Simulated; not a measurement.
Nudged elastic band, with input and output: CH₉AsSi

- system: CH₉AsSi
- method: RKS PBE0-D4/def2-SVP

Figures and captions count atoms from 1; the log counts them from 0 in places.

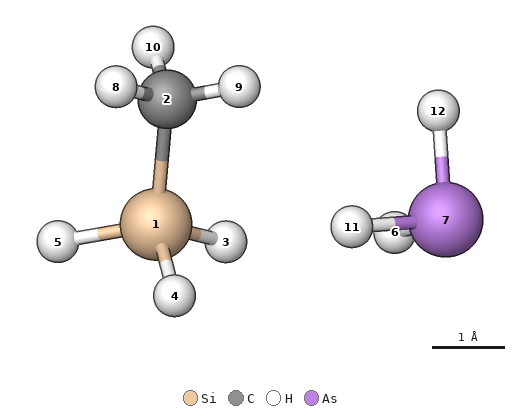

Fig. 1: The starting structure (ball-and-stick view, seen at a tilt; atoms are numbered from 1 in the order of the input). Bond lengths as drawn: As–H 1.52 Å, C–H 1.09 Å, C–Si 1.87 Å and H–Si 1.49 Å.

Input file:
```yaml
crystal:
  periodic: [false, false, false]
  atoms:
    - {symbol: Si, position_ang: [-1.457098, 0.566395, 0.133196]}
    - {symbol: C, position_ang: [0.168041, 1.489886, 0.183893]}
    - {symbol: H, position_ang: [-1.666290, -0.064512, -1.198605]}
    - {symbol: H, position_ang: [-1.491068, -0.506567, 1.163896]}
    - {symbol: H, position_ang: [-2.594633, 1.491490, 0.390063]}
    - {symbol: H, position_ang: [0.369420, -1.961699, -1.098465]}
    - {symbol: As, position_ang: [1.518596, -2.623727, -0.352593]}
    - {symbol: H, position_ang: [0.322107, 1.949102, 1.162869]}
    - {symbol: H, position_ang: [1.002266, 0.812503, -0.010531]}
    - {symbol: H, position_ang: [0.187213, 2.280821, -0.569126]}
    - {symbol: H, position_ang: [1.155495, -1.916358, 0.944730]}
    - {symbol: H, position_ang: [2.486149, -1.517332, -0.749227]}
basis:
  gaussian: {orbitals: def2-SVP}
hamiltonian: {xc: pbe0, dispersion: d4}
neb:
  images: 5
  climbing: true
  max_iterations: 40
  initial_path: idpp
  final_atoms:
    - {symbol: Si, position_ang: [-1.737095, -1.154676, -0.316979]}
    - {symbol: C, position_ang: [1.256838, 1.893025, 0.415993]}
    - {symbol: H, position_ang: [-2.434199, -1.292187, -1.622404]}
    - {symbol: H, position_ang: [-2.595436, -1.736232, 0.747896]}
    - {symbol: H, position_ang: [-1.517585, 0.286068, -0.032033]}
    - {symbol: H, position_ang: [1.564695, 0.857405, 0.273960]}
    - {symbol: As, position_ang: [0.262067, -2.414974, -0.416881]}
    - {symbol: H, position_ang: [0.600217, 1.959895, 1.283118]}
    - {symbol: H, position_ang: [2.136174, 2.516633, 0.575790]}
    - {symbol: H, position_ang: [0.722564, 2.236522, -0.469479]}
    - {symbol: H, position_ang: [0.798603, -1.776503, 0.857157]}
    - {symbol: H, position_ang: [0.943355, -1.374975, -1.296039]}
```

Machine: 4 threads of Intel Xeon @ 2.50GHz, 180 GiB of memory available, shared host.

Run as:
```bash
dft run in.yaml --threads 4 --pin off --events-out ev --progress --plain --max-ram 9574MiB
```

Output:
```
Functional definition: PBE0
  name "PBE0"
  cite "Adamo & Barone, J. Chem. Phys. 110, 6158 (1999) doi:10.1063/1.478522"
  cite "Perdew, Burke & Ernzerhof, Phys. Rev. Lett. 77, 3865 (1996) doi:10.1103/PhysRevLett.77.3865"
  parent pbe
  parameter a = 0.25
  parameter kappa = 0.804
  parameter beta = 0.06672455060314922
  exchange = (1 - a)*pbe_x(kappa = kappa, mu = beta*pi^2/3) + a*exact_x
  correlation = pbe_c(beta = beta)
1172 factors; integrals over basis functions are off by at most 3.1e-4 eV
mean field evaluation 1: about -69875.4366 eV, gradient 3.9e1 eV
mean field evaluation 2: about -69874.3689 eV, gradient 4.2e1 eV
mean field evaluation 4: about -69879.1530 eV, gradient 3.4e-1 eV
mean field evaluation 8: about -69879.1593 eV, gradient 3.0e-2 eV
mean field -69879.15929695 eV, -2568.0117383674 hartree, gradient 3.8e-5 eV, S^2 0.000000; 0 other end points of the search recorded, 0 dependent functions left out
the calculation of the forces begins
reference -69879.15932598 eV, -2568.0117394342 hartree; 31, 31 occupied and 78, 78 virtual orbitals, 1172 factors
1166 factors; integrals over basis functions are off by at most 1.3e-3 eV
mean field evaluation 16: about -69875.7173 eV, gradient 3.8e1 eV
mean field -69879.53923918 eV, -2568.0257009868 hartree, gradient 2.6e-5 eV, S^2 0.000000; 0 other end points of the search recorded, 0 dependent functions left out
[... from here on the field's lines of each further geometry are left out, up to the last ...]
WARN: NEB end point (image 0): max|allowed force component| = 2.614e-1 eV/Å (the criterion of neb.relax_end_points is 1.000e-2). That is over neb.f_tol: it is no minimum, so the barrier can be far off. Relax it first
WARN: NEB end point (image 6): max|allowed force component| = 2.560e-1 eV/Å (the criterion of neb.relax_end_points is 1.000e-2). That is over neb.f_tol: it is no minimum, so the barrier can be far off. Relax it first
NEB iter   1: max|band force component| = 3.333e0 eV/Å  barrier→ = 7.4975 eV  barrier← = 7.8711 eV  Δτ_max = 0.2000 Å  (176 SCF iters)
NEB iter   2: max|band force component| = 2.638e0 eV/Å  barrier→ = 6.5184 eV  barrier← = 6.8921 eV  Δτ_max = 0.2000 Å  (141 SCF iters)
NEB iter   3: max|band force component| = 5.231e0 eV/Å  barrier→ = 5.2034 eV  barrier← = 5.5770 eV  Δτ_max = 0.1001 Å  (139 SCF iters)
NEB iter   4: max|band force component| = 2.514e0 eV/Å  barrier→ = 4.4127 eV  barrier← = 4.7864 eV  Δτ_max = 0.2000 Å  (129 SCF iters)
NEB iter   5: max|band force component| = 2.055e0 eV/Å  barrier→ = 3.7077 eV  barrier← = 4.0814 eV  Δτ_max = 0.2000 Å  (128 SCF iters)
NEB iter   6: max|band force component| = 7.363e-1 eV/Å  barrier→ = 3.7653 eV  barrier← = 4.1390 eV  Δτ_max = 0.1974 Å  (131 SCF iters)
NEB iter   7: max|band force component| = 1.583e0 eV/Å  barrier→ = 3.4115 eV  barrier← = 3.7851 eV  Δτ_max = 0.1001 Å  (123 SCF iters)
NEB iter   8: max|band force component| = 6.995e-1 eV/Å  barrier→ = 3.1712 eV  barrier← = 3.5448 eV  Δτ_max = 0.2000 Å  (120 SCF iters)
NEB iter   9: max|band force component| = 5.047e-1 eV/Å  barrier→ = 2.7040 eV  barrier← = 3.0777 eV  Δτ_max = 0.2000 Å  (121 SCF iters)
NEB iter  10: max|band force component| = 1.094e0 eV/Å  barrier→ = 2.3644 eV  barrier← = 2.7380 eV  Δτ_max = 0.1004 Å  (122 SCF iters)
NEB iter  11: max|band force component| = 6.546e-1 eV/Å  barrier→ = 2.0985 eV  barrier← = 2.4722 eV  Δτ_max = 0.1006 Å  (117 SCF iters)
NEB iter  12: max|band force component| = 5.674e-1 eV/Å  barrier→ = 1.8398 eV  barrier← = 2.2135 eV  Δτ_max = 0.2000 Å  (117 SCF iters)
NEB iter  13: max|band force component| = 5.539e-1 eV/Å  barrier→ = 1.4551 eV  barrier← = 1.8287 eV  Δτ_max = 0.2000 Å  (115 SCF iters)
NEB iter  14: max|band force component| = 8.965e-1 eV/Å  barrier→ = 1.2491 eV  barrier← = 1.6228 eV  CI = image 3  Δτ_max = 0.2000 Å  (114 SCF iters)
NEB iter  15: max|band force component| = 1.049e0 eV/Å  barrier→ = 1.4485 eV  barrier← = 1.8221 eV  CI = image 3  Δτ_max = 0.1970 Å  (119 SCF iters)
NEB iter  16: max|band force component| = 1.577e0 eV/Å  barrier→ = 1.9954 eV  barrier← = 2.3690 eV  CI = image 3  Δτ_max = 0.2000 Å  (117 SCF iters)
NEB iter  17: max|band force component| = 1.546e0 eV/Å  barrier→ = 2.3495 eV  barrier← = 2.7231 eV  CI = image 3  Δτ_max = 0.1973 Å  (118 SCF iters)
NEB iter  18: max|band force component| = 1.341e0 eV/Å  barrier→ = 2.9662 eV  barrier← = 3.3399 eV  CI = image 3  Δτ_max = 0.2000 Å  (120 SCF iters)
NEB iter  19: max|band force component| = 2.719e0 eV/Å  barrier→ = 3.1359 eV  barrier← = 3.5096 eV  CI = image 3  Δτ_max = 0.1009 Å  (123 SCF iters)
NEB iter  20: max|band force component| = 1.120e0 eV/Å  barrier→ = 3.0110 eV  barrier← = 3.3847 eV  CI = image 3  Δτ_max = 0.1718 Å  (120 SCF iters)
NEB iter  21: max|band force component| = 8.036e-1 eV/Å  barrier→ = 3.0566 eV  barrier← = 3.4302 eV  CI = image 3  Δτ_max = 0.2000 Å  (117 SCF iters)
NEB iter  22: max|band force component| = 6.921e-1 eV/Å  barrier→ = 3.0005 eV  barrier← = 3.3742 eV  CI = image 3  Δτ_max = 0.1942 Å  (118 SCF iters)
NEB iter  23: max|band force component| = 5.848e-1 eV/Å  barrier→ = 2.9087 eV  barrier← = 3.2823 eV  CI = image 3  Δτ_max = 0.0849 Å  (122 SCF iters)
NEB iter  24: max|band force component| = 4.323e-1 eV/Å  barrier→ = 2.9057 eV  barrier← = 3.2793 eV  CI = image 3  Δτ_max = 0.0722 Å  (118 SCF iters)
NEB iter  25: max|band force component| = 4.013e-1 eV/Å  barrier→ = 2.8944 eV  barrier← = 3.2680 eV  CI = image 3  Δτ_max = 0.0989 Å  (119 SCF iters)
NEB iter  26: max|band force component| = 1.364e-1 eV/Å  barrier→ = 2.8609 eV  barrier← = 3.2345 eV  CI = image 3  Δτ_max = 0.0886 Å  (114 SCF iters)
NEB iter  27: max|band force component| = 1.104e-1 eV/Å  barrier→ = 2.8401 eV  barrier← = 3.2138 eV  CI = image 3  Δτ_max = 0.0448 Å  (113 SCF iters)
NEB iter  28: max|band force component| = 1.033e-1 eV/Å  barrier→ = 2.8312 eV  barrier← = 3.2049 eV  CI = image 3  Δτ_max = 0.0224 Å  (115 SCF iters)
NEB iter  29: max|band force component| = 7.640e-2 eV/Å  barrier→ = 2.8270 eV  barrier← = 3.2006 eV  CI = image 3  Δτ_max = 0.0224 Å  (115 SCF iters)
NEB iter  30: max|band force component| = 6.825e-2 eV/Å  barrier→ = 2.8231 eV  barrier← = 3.1967 eV  CI = image 3  Δτ_max = 0.0224 Å  (114 SCF iters)
NEB iter  31: max|band force component| = 8.142e-2 eV/Å  barrier→ = 2.8193 eV  barrier← = 3.1929 eV  CI = image 3  Δτ_max = 0.0112 Å  (115 SCF iters)
NEB iter  32: max|band force component| = 6.942e-2 eV/Å  barrier→ = 2.8174 eV  barrier← = 3.1910 eV  CI = image 3  Δτ_max = 0.0224 Å  (105 SCF iters)
NEB iter  33: max|band force component| = 6.454e-2 eV/Å  barrier→ = 2.8140 eV  barrier← = 3.1876 eV  CI = image 3  Δτ_max = 0.0450 Å  (115 SCF iters)
NEB iter  34: max|band force component| = 5.517e-2 eV/Å  barrier→ = 2.8083 eV  barrier← = 3.1819 eV  CI = image 3  Δτ_max = 0.0449 Å  (117 SCF iters)
NEB iter  35: max|band force component| = 5.198e-2 eV/Å  barrier→ = 2.8042 eV  barrier← = 3.1779 eV  CI = image 3  Δτ_max = 0.0449 Å  (115 SCF iters)
NEB iter  36: max|band force component| = 8.276e-2 eV/Å  barrier→ = 2.8021 eV  barrier← = 3.1758 eV  CI = image 3  Δτ_max = 0.0225 Å  (117 SCF iters)
NEB iter  37: max|band force component| = 6.704e-2 eV/Å  barrier→ = 2.8018 eV  barrier← = 3.1754 eV  CI = image 3  Δτ_max = 0.0224 Å  (119 SCF iters)
NEB iter  38: max|band force component| = 1.552e-1 eV/Å  barrier→ = 2.8016 eV  barrier← = 3.1752 eV  CI = image 3  Δτ_max = 0.0112 Å  (120 SCF iters)
the calculation of the forces begins
reference -69877.88903236 eV, -2567.9650570048 hartree; 31, 31 occupied and 78, 78 virtual orbitals, 1172 factors
these checks for a lower state are left out or cut short: stability, starts, cluster_reference, orbital_swaps, neighbouring_geometries, increment
1172 factors; integrals over basis functions are off by at most 1.3e-3 eV
mean field -69876.36731914 eV, -2567.9091350754 hartree, gradient 1.1e-6 eV, S^2 0.000000; 0 other end points of the search recorded, 0 dependent functions left out
the calculation of the forces begins
reference -69876.36734667 eV, -2567.9091360872 hartree; 31, 31 occupied and 78, 78 virtual orbitals, 1172 factors
NEB iter  39: max|band force component| = 4.082e-2 eV/Å  barrier→ = 2.8014 eV  barrier← = 3.1751 eV  CI = image 3  CI's point: of a kind that is not told: the force calls were inconclusive, a negative curvature could not be distinguished from the path's own, the only one lies far off the path, or fixed occupations may fill a level only in part  Δτ_max = 0.0000 Å  (934 SCF iters)
```

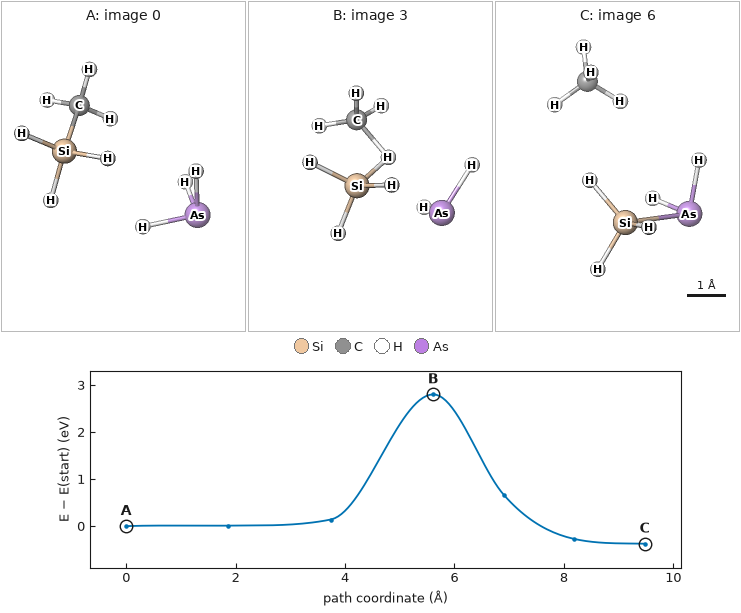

Fig. 2: Images of the last band (counted from 0; ball-and-stick, seen at a tilt) above the energy along the path; the line is a cubic interpolation that uses the forces. The highest image is number 3, 2.801 eV above the start and 3.175 eV above the end (the climbing image); the end lies 0.374 eV below the start. The path is 9.48 Å long. The band converged in 39 iterations. The end points carry forces over 0.1 eV/Å, so they aren't fully relaxed minima and the barriers are approximate.

```
Total energy: -69876.52910801 eV, -2567.9150807067 hartree
Atom 0 at    -1.207336    -0.328029     0.123012 Å, force    -0.012473    -0.004982    -0.000878 eV/Å
Atom 1 at     0.202515     1.312511    -0.082823 Å, force     0.000858    -0.000434     0.008650 eV/Å
Atom 2 at    -1.562494    -1.109402    -1.095545 Å, force     0.000211     0.002239    -0.000581 eV/Å
Atom 3 at    -1.363491    -0.894734     1.491321 Å, force     0.000449     0.000400    -0.000075 eV/Å
Atom 4 at    -2.229073     0.798873     0.102204 Å, force     0.003825    -0.002537     0.002014 eV/Å
Atom 5 at     0.446541     0.011914    -0.022727 Å, force     0.004008     0.002102     0.007326 eV/Å
Atom 6 at     1.019792    -1.981946     0.050810 Å, force     0.000593    -0.001443     0.000673 eV/Å
Atom 7 at    -0.137406     1.849796     0.812739 Å, force    -0.000562    -0.005269    -0.001846 eV/Å
Atom 8 at     1.303082     1.373776    -0.139896 Å, force     0.001347     0.000339    -0.011506 eV/Å
Atom 9 at    -0.229689     1.725120    -1.003723 Å, force     0.000595     0.009208    -0.005756 eV/Å
Atom 10 at     2.025217    -1.283170     0.969770 Å, force    -0.001254    -0.001005     0.001738 eV/Å
Atom 11 at     1.732540    -1.474708    -1.205042 Å, force     0.002403     0.001382     0.000241 eV/Å
Dipole moment:    -0.093817     0.659807    -0.029581 e Å
```

The last band as extended XYZ (Å, eV, eV/Å):
```
12
Properties=species:S:1:pos:R:3:forces:R:3 image=0 energy=-69879.33051
Si   -1.4571    0.5664    0.1332   -0.0095  -0.0097  -0.0010
C     0.1680    1.4899    0.1839   -0.1159  -0.0662  -0.0049
H    -1.6663   -0.0645   -1.1986   -0.0251  -0.0635  -0.1323
H    -1.4911   -0.5066    1.1639   -0.0066  -0.1088   0.1027
H    -2.5946    1.4915    0.3901   -0.1132   0.0883   0.0253
H     0.3694   -1.9617   -1.0985   -0.0454   0.0182  -0.0301
As    1.5186   -2.6237   -0.3526    0.0160  -0.0684  -0.0030
H     0.3221    1.9491    1.1629    0.0429   0.1230   0.2614
H     1.0023    0.8125   -0.0105    0.2250  -0.1806  -0.0513
H     0.1872    2.2808   -0.5691    0.0074   0.2116  -0.2014
H     1.1555   -1.9164    0.9447   -0.0140   0.0190   0.0499
H     2.4861   -1.5173   -0.7492    0.0384   0.0371  -0.0153
12
Properties=species:S:1:pos:R:3:forces:R:3 image=1 energy=-69879.32021
Si   -1.5796    0.4931    0.0891    0.0005   0.0003  -0.0005
C    -0.0547    1.5875    0.1814   -0.0015   0.0032  -0.0012
H    -1.6342   -0.2366   -1.2163   -0.0023   0.0044   0.0005
H    -1.5729   -0.5226    1.1881    0.0009   0.0004  -0.0003
H    -2.8251    1.3118    0.2166   -0.0020   0.0026   0.0034
H     0.5029   -1.6890   -0.5026   -0.0043  -0.0133  -0.0049
As    1.6213   -2.5619    0.0534    0.0048  -0.0034   0.0010
H    -0.0156    2.1193    1.1443    0.0015   0.0006  -0.0003
H     0.8641    0.9900    0.0816   -0.0009  -0.0011  -0.0005
H    -0.0645    2.3382   -0.6234    0.0010   0.0005   0.0002
H     2.3501   -1.3560    0.6376   -0.0045   0.0042   0.0024
H     2.4082   -2.4739   -1.2498    0.0067   0.0015   0.0000
12
Properties=species:S:1:pos:R:3:forces:R:3 image=2 energy=-69879.19038
Si   -1.4538    0.1988    0.0969   -0.0568   0.0956  -0.0051
C    -0.0567    1.4614   -0.0243   -0.0610   0.0287   0.0008
H    -1.4665   -0.7632   -1.0520    0.0270   0.0505   0.0182
H    -1.4102   -0.5974    1.3644   -0.0069   0.0662  -0.0196
H    -2.7390    0.9571    0.0804   -0.1091   0.0186  -0.0135
H     0.6520   -1.0099    0.4381    0.0429  -0.1908   0.0669
As    1.4145   -2.2359   -0.0291    0.0977  -0.0487   0.0067
H    -0.1057    2.1305    0.8482   -0.0054   0.0654  -0.0094
H     0.9563    1.0361   -0.0661   -0.0771  -0.0562   0.0013
H    -0.2043    2.0677   -0.9306   -0.0073   0.0604  -0.0031
H     2.6735   -1.6867    0.6301    0.1186  -0.0710  -0.0315
H     1.7402   -1.5584   -1.3559    0.0374  -0.0188  -0.0117
12
Properties=species:S:1:pos:R:3:forces:R:3 image=3 energy=-69876.52908
Si   -1.2073   -0.3280    0.1230   -0.0125  -0.0050  -0.0009
C     0.2025    1.3125   -0.0828    0.0009  -0.0004   0.0086
H    -1.5625   -1.1094   -1.0955    0.0002   0.0022  -0.0006
H    -1.3635   -0.8947    1.4913    0.0004   0.0004  -0.0001
H    -2.2291    0.7989    0.1022    0.0038  -0.0025   0.0020
H     0.4465    0.0119   -0.0227    0.0040   0.0021   0.0073
As    1.0198   -1.9819    0.0508    0.0006  -0.0014   0.0007
H    -0.1374    1.8498    0.8127   -0.0006  -0.0053  -0.0018
H     1.3031    1.3738   -0.1399    0.0013   0.0003  -0.0115
H    -0.2297    1.7251   -1.0037    0.0006   0.0092  -0.0058
H     2.0252   -1.2832    0.9698   -0.0013  -0.0010   0.0017
H     1.7325   -1.4747   -1.2050    0.0024   0.0014   0.0002
12
Properties=species:S:1:pos:R:3:forces:R:3 image=4 energy=-69878.66431
Si   -1.2658   -0.7995    0.0702   -0.0549  -0.4676   0.0518
C     0.4904    1.5373   -0.0714    0.3247   0.2065  -0.0233
H    -1.8312   -1.4525   -1.1385   -0.3317  -0.3893   0.0530
H    -1.7443   -1.2286    1.4115   -0.3197  -0.3435   0.0058
H    -1.8122    0.6030   -0.0395    0.4462  -0.2285  -0.0108
H     0.5374    0.4434   -0.0149    0.0792   0.4988  -0.0100
As    0.8581   -2.0308    0.0921   -0.1483  -0.0722  -0.0383
H    -0.0496    1.9245    0.8025    0.1268   0.0773  -0.0076
H     1.5358    1.8461   -0.0778    0.2266   0.5021  -0.0325
H    -0.0342    1.8233   -0.9928    0.1403   0.0981   0.0106
H     1.7334   -1.2415    1.0683   -0.2784   0.0679  -0.0063
H     1.5824   -1.4246   -1.1096   -0.2108   0.0505   0.0074
12
Properties=species:S:1:pos:R:3:forces:R:3 image=5 energy=-69879.60288
Si   -1.3773   -1.1705    0.0862   -0.0191  -0.0795  -0.0103
C     0.7029    1.8116   -0.0996    0.0494   0.0765   0.0023
H    -2.1126   -1.8151   -1.0412   -0.0645  -0.0739   0.0218
H    -2.0171   -1.5193    1.3890   -0.0514  -0.0720  -0.0014
H    -1.4807    0.3062   -0.0921    0.0688  -0.0654  -0.0024
H     0.8614    0.7283   -0.0737    0.0570   0.0685  -0.0162
As    0.7730   -2.1957    0.1164   -0.0145  -0.0303   0.0071
H     0.1266    2.1115    0.7858    0.0404   0.0340   0.0090
H     1.6770    2.3146   -0.1051    0.0267   0.1071   0.0001
H     0.1369    2.0733   -1.0035    0.0375   0.0240  -0.0116
H     1.3874   -1.2218    1.1156   -0.0634   0.0021   0.0016
H     1.3227   -1.4231   -1.0778   -0.0668   0.0090   0.0000
12
Properties=species:S:1:pos:R:3:forces:R:3 image=6 energy=-69879.70415
Si   -1.3927   -1.5615   -0.2712    0.0659  -0.0225   0.0050
C     0.7483    2.1699    0.2602    0.0025  -0.0009   0.0007
H    -1.9365   -1.9902   -1.5863   -0.0544  -0.0423  -0.1303
H    -2.1722   -2.2224    0.8078   -0.0786  -0.0654   0.1070
H    -1.5355   -0.0890   -0.1424   -0.0122   0.1549   0.0137
H     1.2977    1.2289    0.2538    0.1471  -0.2540  -0.0018
As    0.8457   -2.3117   -0.1234    0.0514  -0.0788  -0.0035
H     0.0294    2.1639    1.0792   -0.1947  -0.0020   0.2210
H     1.4442    2.9981    0.3924    0.1869   0.2206   0.0354
H     0.2186    2.2864   -0.6850   -0.1440   0.0313  -0.2560
H     1.1201   -1.4405    1.0949    0.0106   0.0258   0.0448
H     1.3330   -1.2317   -1.0799    0.0194   0.0332  -0.0361
```

Key numbers:

| quantity | value |
| --- | --- |
| outcome | converged |
| highest image above the start | 2.801 eV |
| highest image above the end | 3.175 eV |
| dipole moment (one image of the band) | 3.20 D |
| wall time | 12 min (CPU time 38 min) |
| peak memory | 0.51 GiB |
